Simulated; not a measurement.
# N_i (4-fold void) in AlN (F-43m), charge 0

One charge state (0) of a self-interstitial in AlN (F-43m), run in a cell of 54 host atoms with 1 N put in.

Calculated with an electronic-structure code; plane-wave PAW DFT, r2SCAN and PBEsol; relaxation and single points of a defect supercell.

## (1) The starting structure

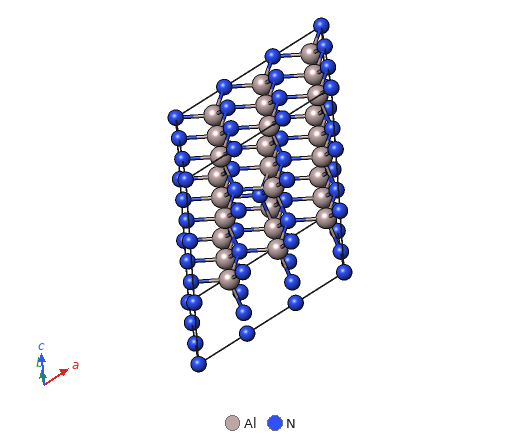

The starting structure, seen slightly off an axis (aluminium light grey, nitrogen blue). Bonds to atoms that aren't drawn are left out. Some periodic images of atoms are drawn too.

The cell holds 55 atoms: 27 Al and 28 N. Cell: a = 9.269 Å, b = 9.269 Å, c = 9.269 Å, α = 60.0°, β = 60.0°, γ = 60.0°. It derives from AlN (space group F-43m). Nearest the centre at fractional (0.250, 0.917, 0.250): N55 at 0.00 Å, Al21 at 1.89 Å, Al19 at 1.89 Å, Al3 at 1.89 Å, Al33 at 1.89 Å, N20 at 2.18 Å, N4 at 2.18 Å, N2 at 2.18 Å.

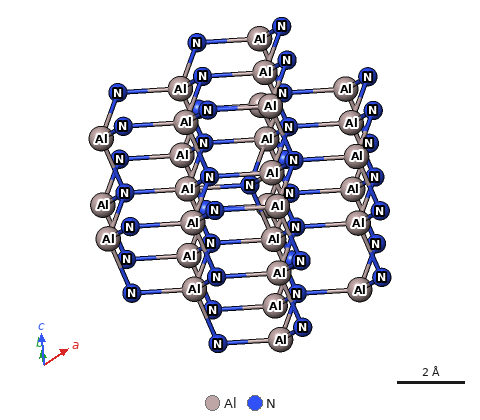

The atoms within 5 Å of the centre.

Coordinates:

```xyz
55
Lattice="0.0000 6.5542 6.5542 6.5542 0.0000 6.5542 6.5542 6.5542 0.0000" Properties=species:S:1:pos:R:3 pbc="T T T"
Al    0.0000    0.0000    0.0000
N     1.0924    1.0924    1.0924
Al    2.1847    2.1847    0.0000
N     3.2771    3.2771    1.0924
Al    4.3695    4.3695    0.0000
N     5.4618    5.4618    1.0924
Al    2.1847    0.0000    2.1847
N     3.2771    1.0924    3.2771
Al    4.3695    2.1847    2.1847
N     5.4618    3.2771    3.2771
Al    6.5542    4.3695    2.1847
N     7.6466    5.4618    3.2771
Al    4.3695    0.0000    4.3695
N     5.4618    1.0924    5.4618
Al    6.5542    2.1847    4.3695
N     7.6466    3.2771    5.4618
Al    8.7389    4.3695    4.3695
N     9.8313    5.4618    5.4618
Al    0.0000    2.1847    2.1847
N     1.0924    3.2771    3.2771
Al    2.1847    4.3695    2.1847
N     3.2771    5.4618    3.2771
Al    4.3695    6.5542    2.1847
N     5.4618    7.6466    3.2771
Al    2.1847    2.1847    4.3695
N     3.2771    3.2771    5.4618
Al    4.3695    4.3695    4.3695
N     5.4618    5.4618    5.4618
Al    6.5542    6.5542    4.3695
N     7.6466    7.6466    5.4618
Al    4.3695    2.1847    6.5542
N     5.4618    3.2771    7.6466
Al    6.5542    4.3695    6.5542
N     7.6466    5.4618    7.6466
Al    8.7389    6.5542    6.5542
N     9.8313    7.6466    7.6466
Al    0.0000    4.3695    4.3695
N     1.0924    5.4618    5.4618
Al    2.1847    6.5542    4.3695
N     3.2771    7.6466    5.4618
Al    4.3695    8.7389    4.3695
N     5.4618    9.8313    5.4618
Al    2.1847    4.3695    6.5542
N     3.2771    5.4618    7.6466
Al    4.3695    6.5542    6.5542
N     5.4618    7.6466    7.6466
Al    6.5542    8.7389    6.5542
N     7.6466    9.8313    7.6466
Al    4.3695    4.3695    8.7389
N     5.4618    5.4618    9.8313
Al    6.5542    6.5542    8.7389
N     7.6466    7.6466    9.8313
Al    8.7389    8.7389    8.7389
N     9.8313    9.8313    9.8313
N     7.6466    3.2771    7.6466
```

Known beforehand: the electronic dielectric constant, 4.64, and the static one, 8.51, computed on the host (DFPT, PBEsol, on the r2SCAN cell), and a cell off the functional's own equilibrium shifts the ionic part.

The cell's shortest repeat is 9.3 Å.

Spin is on, and the cell's moment is fixed at 1 μB.

## (2) Geometry, r2SCAN

Random displacements of about 0.05 Å break the site symmetry at the start, so that the relaxation can reach a distorted minimum if there is one. Forces are taken at one point at (¼, ¼, ¼). The electron count is odd, so at least one spin is unpaired; this run locks the moment at 1 μB.

File q0_M1.relax/input.yaml:

```yaml
crystal:
  lattice:
    - [0.0, 2.18472995, 2.18472995]
    - [2.18472995, 0.0, 2.18472995]
    - [2.18472995, 2.18472995, 0.0]
  atoms:
    - { symbol: Al, position: [0.0, 0.0, 0.0] }
    - { symbol: "N", position: [0.25, 0.25, 0.25] }
  supercell: [3, 3, 3]
  defects: [{ interstitial: { symbol: "N", position: [0.25, 0.916667, 0.25] } }]
basis:
  ecutwfc: 500
  xc_grid: 2
hamiltonian:
  xc: r2scan
  pseudopotentials: { kind: paw, paw: { folder: soft_1 } }
kpoints:
  mp_grid: { grid: [1, 1, 1], shift: [0.25, 0.25, 0.25] }
magnetization:
  spin_polarized: true
  initial_magnetization: 1
  spin_locking: { lock_magnetization: hard }
scf:
  occupations: { method: fixed }
  max_iter: 100
output:
  forces: true
  charged_corrections: { epsilon: 4.64, static_epsilon: 8.51 }
relax:
  f_tol: 0.02
  max_steps: 80
  random_displacement: { amplitude: 0.05, seed: 5406 }
checkpoint:
  write: "../q0_M1.relax.run"
  compress: false
  write_wavefunctions: true
  write_every: 100000
```

Started as:

```
$ dft run input.yaml --threads 4 --pin off --max-ram 7536MiB --backend cpu --events-out ev --progress --plain --runs-dir out
```

Numbers of over 12 decimals in the logs are rounded to 6 here.

The log of the run:

```text
[... repeated set-up lines and file paths are left out, and long positions are rounded to six places ...]
Warning: This run holds its total moment fixed (magnetization.spin_locking.lock_magnetization: hard) and mixes its density by anderson or broyden (scf.mixing.algorithm, typed or taken by auto). [...]
Engine: dft, x86_64-unknown-linux-gnu
Pseudopotentials: kind: paw
Pseudopotential: Al, paw, valence charge 3, recommended cutoff 500 eV (meta_gga), soft_1/Al.paw
Pseudopotential: N, paw, valence charge 5, recommended cutoff 500 eV (meta_gga), soft_1/N.paw
Functional definition: r2SCAN
  parameter k0 = 0.174
  parameter k1 = 0.065
  parameter a1 = 4.9479
  exchange = r2scan_x(k0 = k0, k1 = k1, a1 = a1)
  correlation = r2scan_c
Crystal: 55 atoms, lattice volume = 563.102 Å³
Basis set: ecut = 500 eV, 14331 PW (Γ), exchange–correlation on 144×144×144 points (8 copies of the dense FFT grid, shifted against one another)
Bands: 166, of which v1, the nominal top of the filled ones, is band 111 counted from 1 (110 counted from 0)
Symmetry: 1 space group operations
k-points: 1
Non-local potential: Al, projectors of the file, l = 0: 2, l = 1: 2, l = 2: 1
Non-local potential: N, projectors of the file, l = 0: 2, l = 1: 2, l = 2: 1
PAW form: soft (Blöchl's): semilocal exchange-correlation on the pseudo side does not see the compensation charge
PAW frozen core: Al, regenerated for the run's functional (the file was generated under x = pbe(κ = 0.804, μ = 0.219515), c = pbe(β = 0.066725))
PAW frozen core: N, regenerated for the run's functional (the file was generated under x = pbe(κ = 0.804, μ = 0.219515), c = pbe(β = 0.066725))
PAW one-centre angular grid: Al, 302 points (default); XC on 160 Gauss nodes
PAW one-centre angular grid: N, 302 points (default); XC on 160 Gauss nodes
Initial density: superposition of atomic densities (chi_scale 0.1, normalization cell, long waves kept (reshape's long-wave potential 0.17 eV rms))
Starting moments: Σ|m| = 1 μB on 55 of 55 sites
Initial wavefunctions: pseudopotential atomic-orbital guess
Functional: x = r2scan, c = r2scan; τ floored in thin density (d = 2e-4 eV/Å³)
SCF iter   1: F=—  HF=-25467.423202 eV  |F-HF|=—  |Δ(HF+E_count)|=         —  Δρ=6.92e-2 (↑6.92e-2 ↓6.91e-2)  dr2=1.29e2  dr2_τ=3.78e0  dr2_m=3.74e-1  M=1.000 μB ∫|m|=1.011 μB  β_m=1.20  ethr=3.10e-3  ⟨swp⟩=5.0  Hψ=1078  notcnv=0  defer=106
preconditioner: auto → Resta (q_TF=auto, 2.334 Å⁻¹)  ε∞=3.3  [insulator: Δε(μ)=0.023 eV  Ē_g=15.283 eV  n_scr=112 (ndim 8)  ℏωp=23.3 eV  f_vac=0.000  ε∞_Penn≈3.3]
spin=Collinear: Resta preconditioning applied to the charge; magnetization (m = ρ↑ − ρ↓) channel mixes plain (no charge-response kernel on spin).
SCF iter   2: F=—  HF=-25442.708542 eV  |F-HF|=—  |Δ(HF+E_count)|=    2.47e1  Δρ=3.69e-2 (↑3.69e-2 ↓3.60e-2)  dr2=3.57e1  dr2_τ=3.13e-1  dr2_m=1.02e-1  M=1.000 μB ∫|m|=1.621 μB  β_m=1.20  ethr=3.10e-3  ⟨swp⟩=3.0  Hψ=580  notcnv=0  defer=107  κ⁻¹=1.0e0(r=1)
SCF iter   3: F=—  HF=-25439.173522 eV  |F-HF|=—  |Δ(HF+E_count)|=    3.54e0  Δρ=1.92e-2 (↑1.90e-2 ↓1.92e-2)  dr2=5.35e0  dr2_τ=9.75e-2  dr2_m=3.62e-2  M=1.000 μB ∫|m|=2.454 μB  β_m=1.20  ethr=3.10e-3  ⟨swp⟩=3.0  Hψ=522  notcnv=0  defer=105  κ⁻¹=1.4e-1(r=2)
SCF iter   4: F=—  HF=-25439.666112 eV  |F-HF|=—  |Δ(HF+E_count)|=   4.93e-1  Δρ=1.37e-2 (↑1.34e-2 ↓1.37e-2)  dr2=2.15e0  dr2_τ=3.20e-2  dr2_m=4.14e-3  M=1.000 μB ∫|m|=2.585 μB  β_m=1.20  ethr=2.42e-3  ⟨swp⟩=2.0  Hψ=488  notcnv=0  defer=107  κ⁻¹=1.2e-2(r=3)
SCF iter   5: F=—  HF=-25440.029161 eV  |F-HF|=—  |Δ(HF+E_count)|=   3.63e-1  Δρ=5.20e-3 (↑5.20e-3 ↓5.20e-3)  dr2=3.05e-1  dr2_τ=6.50e-3  dr2_m=3.94e-3  M=1.000 μB ∫|m|=2.613 μB  β_m=1.20  ethr=9.72e-4  ⟨swp⟩=2.0  Hψ=515  notcnv=0  defer=107  κ⁻¹=3.4e-3(r=4)
SCF iter   6: F=—  HF=-25440.089376 eV  |F-HF|=—  |Δ(HF+E_count)|=   6.02e-2  Δρ=1.41e-3 (↑1.41e-3 ↓1.27e-3)  dr2=2.90e-2  dr2_τ=4.24e-4  dr2_m=5.31e-4  M=1.000 μB ∫|m|=2.621 μB  β_m=1.20  ethr=1.38e-4  ⟨swp⟩=2.0  Hψ=457  notcnv=0  defer=107  κ⁻¹=4.9e-4(r=5)
SCF iter   7: F=—  HF=-25440.097910 eV  |F-HF|=—  |Δ(HF+E_count)|=   8.53e-3  Δρ=7.83e-4 (↑7.83e-4 ↓6.36e-4)  dr2=5.10e-3  dr2_τ=1.12e-4  dr2_m=2.80e-4  M=1.000 μB ∫|m|=2.617 μB  β_m=1.20  ethr=1.31e-5  ⟨swp⟩=3.0  Hψ=460  notcnv=0  defer=107  κ⁻¹=7.8e-5(r=6)
SCF iter   8: F=—  HF=-25440.102767 eV  |F-HF|=—  |Δ(HF+E_count)|=   4.86e-3  Δρ=5.34e-4 (↑5.34e-4 ↓3.98e-4)  dr2=2.07e-3  dr2_τ=3.75e-5  dr2_m=1.88e-4  M=1.000 μB ∫|m|=2.618 μB  β_m=1.20  ethr=2.31e-6  ⟨swp⟩=2.0  Hψ=507  notcnv=0  defer=107  κ⁻¹=8.5e-6(r=7)
SCF iter   9: F=—  HF=-25440.107625 eV  |F-HF|=—  |Δ(HF+E_count)|=   4.86e-3  Δρ=1.94e-4 (↑1.94e-4 ↓1.67e-4)  dr2=2.70e-4  dr2_τ=4.92e-6  dr2_m=9.56e-5  M=1.000 μB ∫|m|=2.620 μB  β_m=1.20  ethr=9.39e-7  ⟨swp⟩=3.0  Hψ=510  notcnv=0  defer=107  κ⁻¹=1.9e-6(r=8)
SCF iter  10: F=—  HF=-25440.108893 eV  |F-HF|=—  |Δ(HF+E_count)|=   1.27e-3  Δρ=1.21e-4 (↑1.21e-4 ↓1.13e-4)  dr2=8.00e-5  dr2_τ=1.50e-6  dr2_m=5.11e-5  M=1.000 μB ∫|m|=2.622 μB  β_m=1.20  ethr=1.22e-7  ⟨swp⟩=3.0  Hψ=458  notcnv=0  defer=107  κ⁻¹=2.3e-6(r=8)
SCF iter  11: F=—  HF=-25440.109679 eV  |F-HF|=—  |Δ(HF+E_count)|=   7.86e-4  Δρ=7.78e-5 (↑7.78e-5 ↓7.54e-5)  dr2=1.94e-5  dr2_τ=7.09e-7  dr2_m=2.26e-5  M=1.000 μB ∫|m|=2.622 μB  β_m=1.20  ethr=3.62e-8  ⟨swp⟩=3.0  Hψ=621  notcnv=0  defer=107  κ⁻¹=2.1e-6(r=8)
SCF iter  12: F=—  HF=-25440.110046 eV  |F-HF|=—  |Δ(HF+E_count)|=   3.67e-4  Δρ=5.61e-5 (↑5.61e-5 ↓5.09e-5)  dr2=7.26e-6  dr2_τ=3.53e-7  dr2_m=1.14e-5  M=1.000 μB ∫|m|=2.622 μB  β_m=1.20  ethr=4.52e-9  ⟨swp⟩=4.5  Hψ=1007  notcnv=0  κ⁻¹=2.1e-6(r=8)
SCF iter  13: F=—  HF=-25440.110361 eV  |F-HF|=—  |Δ(HF+E_count)|=   3.15e-4  Δρ=2.89e-5 (↑2.89e-5 ↓2.04e-5)  dr2=2.80e-6  dr2_τ=6.75e-8  dr2_m=2.30e-6  M=1.000 μB ∫|m|=2.622 μB  β_m=1.20  ethr=3.28e-9  ⟨swp⟩=5.0  Hψ=1008  notcnv=0  κ⁻¹=4.9e-6(r=8)
SCF iter  14: F=—  HF=-25440.110425 eV  |F-HF|=—  |Δ(HF+E_count)|=   6.44e-5  Δρ=1.74e-5 (↑1.74e-5 ↓1.23e-5)  dr2=1.31e-6  dr2_τ=2.58e-8  dr2_m=7.40e-7  M=1.000 μB ∫|m|=2.622 μB  β_m=1.20  ethr=1.27e-9  ⟨swp⟩=4.0  Hψ=950  notcnv=0  κ⁻¹=2.5e-5(r=8)
SCF iter  15: F=-25440.110453 eV  HF=-25440.110451 eV  |F-HF|=1.50e-6  |Δ(HF+E_count)|=   2.58e-5  Δρ=7.47e-6 (↑7.47e-6 ↓5.30e-6)  dr2=3.18e-7  dr2_τ=6.75e-9  dr2_m=9.87e-8  M=1.000 μB ∫|m|=2.622 μB  ethr=5.91e-10  ⟨swp⟩=4.0  Hψ=948  notcnv=0
SCF 1 converged in 15 iterations: F = -25440.110453 eV  dr2 = 3.18e-7
  greatest PAW one-centre occupation: 0.873 electrons in one spin orbital (limit 2), on the N atom at site 54 (counted from 0), in its partial waves of l = 0
[...]
relax step   5: F+E_penalty+E_count = -25442.60393571 eV  Δ(F+E_penalty+E_count) = -4.056e-4 eV  max|allowed force component| = 1.112e-1 eV/Å  Δτ_max = 0.0475 Å  (9 SCF iters, dr2 threshold 9.65e-7 eV, accepted)
relax step   6: F+E_penalty+E_count = -25442.60764011 eV  Δ(F+E_penalty+E_count) = -3.704e-3 eV  max|allowed force component| = 3.728e-2 eV/Å  Δτ_max = 0.0135 Å  (5 SCF iters, dr2 threshold 9.73e-6 eV, accepted)
relax step   7: F+E_penalty+E_count = -25442.60844126 eV  Δ(F+E_penalty+E_count) = -8.012e-4 eV  max|allowed force component| = 2.165e-2 eV/Å  Δτ_max = 0.0087 Å  (8 SCF iters, accepted)
SCF iter   1: F=—  HF=-25442.606438 eV  |F-HF|=—  |Δ(HF+E_count)|=         —  Δρ=6.18e-4 (↑4.69e-4 ↓6.18e-4)  dr2=2.57e-3  dr2_τ=9.82e-4  dr2_m=1.02e-3  M=1.000 μB ∫|m|=2.649 μB  β_m=1.20  ethr=9.57e-6  ⟨swp⟩=5.0  Hψ=663  notcnv=0  defer=106
SCF iter   2: F=—  HF=-25442.609114 eV  |F-HF|=—  |Δ(HF+E_count)|=   2.68e-3  Δρ=2.32e-4 (↑2.05e-4 ↓2.32e-4)  dr2=9.02e-4  dr2_τ=7.60e-6  dr2_m=1.73e-5  M=1.000 μB ∫|m|=2.648 μB  β_m=1.20  ethr=1.17e-6  ⟨swp⟩=2.0  Hψ=572  notcnv=0  defer=106  κ⁻¹=1.0e0(r=1)
SCF iter   3: F=—  HF=-25442.609052 eV  |F-HF|=—  |Δ(HF+E_count)|=   6.20e-5  Δρ=1.36e-4 (↑1.36e-4 ↓1.30e-4)  dr2=2.49e-4  dr2_τ=2.54e-6  dr2_m=1.85e-6  M=1.000 μB ∫|m|=2.648 μB  β_m=1.20  ethr=4.08e-7  ⟨swp⟩=2.0  Hψ=454  notcnv=0  defer=100  κ⁻¹=1.0e-1(r=2)
SCF iter   4: F=—  HF=-25442.609076 eV  |F-HF|=—  |Δ(HF+E_count)|=   2.38e-5  Δρ=7.63e-5 (↑7.33e-5 ↓7.63e-5)  dr2=7.11e-5  dr2_τ=6.16e-7  dr2_m=5.25e-7  M=1.000 μB ∫|m|=2.648 μB  β_m=1.20  ethr=1.13e-7  ⟨swp⟩=2.0  Hψ=344  notcnv=0  defer=100  κ⁻¹=9.9e-3(r=3)
SCF iter   5: F=—  HF=-25442.608843 eV  |F-HF|=—  |Δ(HF+E_count)|=   2.33e-4  Δρ=2.66e-5 (↑2.53e-5 ↓2.66e-5)  dr2=8.93e-6  dr2_τ=1.39e-7  dr2_m=3.87e-7  M=1.000 μB ∫|m|=2.649 μB  β_m=1.20  ethr=3.22e-8  ⟨swp⟩=2.0  Hψ=453  notcnv=0  defer=100  κ⁻¹=3.2e-3(r=4)
SCF iter   6: F=—  HF=-25442.608845 eV  |F-HF|=—  |Δ(HF+E_count)|=   2.16e-6  Δρ=1.16e-5 (↑1.11e-5 ↓1.16e-5)  dr2=1.49e-6  dr2_τ=2.29e-8  dr2_m=6.92e-8  M=1.000 μB ∫|m|=2.649 μB  β_m=1.20  ethr=4.04e-9  ⟨swp⟩=2.0  Hψ=453  notcnv=0  defer=100  κ⁻¹=3.4e-4(r=5)
SCF iter   7: F=—  HF=-25442.608845 eV  |F-HF|=—  |Δ(HF+E_count)|=   6.07e-7  Δρ=7.15e-6 (↑7.15e-6 ↓6.55e-6)  dr2=4.85e-7  dr2_τ=7.06e-9  dr2_m=6.03e-9  M=1.000 μB ∫|m|=2.649 μB  β_m=1.20  ethr=6.73e-10  ⟨swp⟩=2.0  Hψ=453  notcnv=0  defer=100  κ⁻¹=7.1e-5(r=6)
SCF iter   8: F=—  HF=-25442.608846 eV  |F-HF|=—  |Δ(HF+E_count)|=   2.71e-7  Δρ=2.74e-6 (↑2.74e-6 ↓2.72e-6)  dr2=8.05e-8  dr2_τ=1.39e-9  dr2_m=3.76e-9  M=1.000 μB ∫|m|=2.649 μB  β_m=1.20  ethr=4.52e-11  ⟨swp⟩=2.0  Hψ=1013  notcnv=0  κ⁻¹=1.6e-5(r=7)
SCF iter   9: F=-25442.608846 eV  HF=-25442.608846 eV  |F-HF|=1.06e-8  |Δ(HF+E_count)|=   5.48e-8  Δρ=9.12e-7 (↑8.90e-7 ↓9.12e-7)  dr2=8.24e-9  dr2_τ=1.72e-10  dr2_m=5.87e-10  M=1.000 μB ∫|m|=2.649 μB  ethr=3.64e-11  ⟨swp⟩=3.0  Hψ=782  notcnv=0
SCF 8 converged in 9 iterations: F = -25442.608846 eV  dr2 = 8.24e-9
relax step   8: F+E_penalty+E_count = -25442.60884577 eV  Δ(F+E_penalty+E_count) = -4.045e-4 eV  max|allowed force component| = 1.100e-2 eV/Å  Δτ_max = 0.0115 Å  (9 SCF iters, accepted)
NSCF: frozen V_eff on 1 k-points
the band table was solved once a step of the walk had ended and its energy, with any forces and stress, was formed, with the checks that follow a solve (1947 applications of the Hamiltonian). They found nothing against the state; [...]
iter 1 solved again at ethr=3.73e-12 eV; its pass at ethr=3.10e-3 eV (dr2=8.23e-9 eV) is discarded
SCF iter   1: F=—  HF=-25442.608846 eV  |F-HF|=—  |Δ(HF+E_count)|=         —  Δρ=9.11e-7 (↑8.90e-7 ↓9.11e-7)  dr2=8.24e-9  dr2_τ=1.72e-10  dr2_m=5.86e-10  M=1.000 μB ∫|m|=2.649 μB  β_m=1.20  ethr=3.73e-12  ⟨swp⟩=1.0  Hψ=922  notcnv=0
SCF iter   2: F=-25442.608846 eV  HF=-25442.608846 eV  |F-HF|=6.93e-9  |Δ(HF+E_count)|=   5.44e-9  Δρ=6.71e-7 (↑6.66e-7 ↓6.71e-7)  dr2=4.99e-9  dr2_τ=5.75e-11  dr2_m=1.85e-10  M=1.000 μB ∫|m|=2.649 μB  ethr=3.73e-12  ⟨swp⟩=2.0  Hψ=561  notcnv=0
SCF 9 converged in 2 iterations: F = -25442.608846 eV  dr2 = 4.99e-9
NSCF: frozen V_eff on 1 k-points
the band table was solved once a step of the walk had ended and its energy, with any forces and stress, was formed, with the checks that follow a solve (1311 applications of the Hamiltonian). They found nothing against the state; [...]
SCF converged after 2 iterations
Stability not checked: this state was not tested for a lower state beside it, because the mixer in use, unlike msr1, does not test its closes by its own steps (another_mixer; see scf.mixing.algorithm and scf.lower_state_search)
Magnetization: 1.0000 μB (111.0000 up, 110.0000 down)
Absolute magnetization: 2.6653 μB (∫|ρ↑−ρ↓|, with the PAW one-centre terms)
Spin contamination: 0.9659 ħ² per cell (⟨S²⟩ above its minimum at these occupations)
Per-site moments (μB) at R_I (Å): [(-0.00181835, 0.767448), (-0.188136, 0.764312), (0.00121358, 0.778440), [... 52 left out ...]
Free energy (F): -25442.608846 eV
Harris-Foulkes:  -25442.608846 eV  (|F-HF|=6.93e-9)
Internal energy: -25442.608846 eV  (E = F + TS)
E sigma→0 (E₀):  -25442.608846 eV
Fermi energy:    7.723558 (↑ 7.687861, ↓ 7.723558) eV
--- Per-component energies (eV) ---
  E_band       = 342.608948
  E_kinetic    = 4406.251914
  E_local      = -5890.365789  (includes V_loc(G=0)·N_el)
  E_nonlocal   = 1215.788697
  E_hartree    = 2195.825158
  E_xc         = -2660.675132
  E_vxc        = -3268.362978  (∫ρ·V_xc dr)
  E_paw        = -16465.867065  (= ΣΔE_a)
  E_vpaw       = -687.022548  (= ΣTr[D̂ρ^β])
  E_aug_tail   = -0.000130  (compensation charges beyond the density's cutoff)
  E_vtau       = 174.669416  (kinetic-family band-sum trace: ∫τ·v_τ [+ j·A + Jᵃ·Aᵃ] dr)
  E_ewald      = -8241.115766
  E_core_change = -2.450733  (= ΣΔE_core)
  E_smearing   = -0.000000  (= −TS)
  E_closure    = -0.000000  (closes the sum)
  Σ components = -25442.608846   (vs F -25442.608846, Δ=0.00e0)
--- Forces (eV/Å), atoms counted from 1 ---
  atom   1  Al    -0.00640244     0.00153198    -0.00455380
  atom   2  N     -0.00084856     0.01117179    -0.00008138
  atom   3  Al    -0.00336692    -0.00076254     0.00568699
  atom   4  N      0.00083584    -0.00071544     0.00269374
  [... 14 atoms left out ...]
  atom  19  Al     0.00572985     0.00066001    -0.00638456
  atom  20  N     -0.00020181    -0.00055326     0.00399152
  atom  21  Al     0.00345544    -0.00515322    -0.00024399
  [... 10 atoms left out ...]
  atom  32  N      0.00952519     0.00287805    -0.00076866
  atom  33  Al    -0.00074929    -0.00236653     0.00040715
  atom  34  N     -0.00279522    -0.00133783    -0.00172552
  [... 20 atoms left out ...]
  atom  55  N     -0.00231898     0.01027771     0.00332886
  max |Σ_I F_I| component: 2.07e-2 eV/Å
--- Band table (eV) ---
  k-point 0 ↑: bands = ["-9.6067", "-8.5508", "-7.9954", "-7.7307", [... 158 left out ...] "18.2185", "18.7930", "18.9808", "18.9819"]
  k-point 0 ↓: bands = ["-9.2455", "-8.4368", "-7.9601", "-7.7031", [... 158 left out ...] "18.2384", "18.8057", "18.9857", "18.9864"]
--- Relaxed structure (8 steps of the walk, 8 accepted, 0 SCFs on fresh bases) ---
  F+E_penalty+E_count = -25442.60884577 eV   max|allowed force component| = 1.100e-2 eV/Å
  atoms:
    - { symbol: Al, position: [-0.001268, -0.000403, -0.002454] }
    - { symbol: N, position: [0.074812, 0.092963, 0.073628] }
    - { symbol: Al, position: [-0.000487, -0.000533, 0.332834] }
    - { symbol: N, position: [0.074356, 0.092965, 0.425112] }
    [... 14 atoms left out ...]
    - { symbol: Al, position: [0.334025, -0.000568, -0.001571] }
    - { symbol: N, position: [0.426288, 0.092927, 0.073216] }
    - { symbol: Al, position: [0.335245, 0.000240, 0.333983] }
    [... 10 atoms left out ...]
    - { symbol: N, position: [0.425631, 0.741630, 0.074787] }
    - { symbol: Al, position: [0.333349, 0.667326, 0.332111] }
    - { symbol: N, position: [0.426287, 0.740460, 0.425072] }
    [... 20 atoms left out ...]
    - { symbol: N, position: [0.250278, 0.923250, 0.249368] }
```

Wall time 2.4 min (4 threads of Intel Xeon Platinum 8259CL at 2.50GHz (Skylake/Cascade Lake), shared host); peak memory 1.8 GiB; 9.3 min of CPU time.

(Continued in part 2 of 2.)

[Logs are printed without paths, hosts, clocks, repeated set-up lines and the standing remarks that a program may print on its own settings, such as how far it seeks lower states.]

[Hosts, paths, dates, database ids (printed as entryN), source tags and the programs' standing remarks are cut or masked in the printed files.]

[A defect's name tells the site on which it was built; relaxed atoms can leave that site.]

[For some hosts the program warned that the k-mesh of the response run may be too coarse for force constants and the static dielectric constant; such warnings are not shown here.]
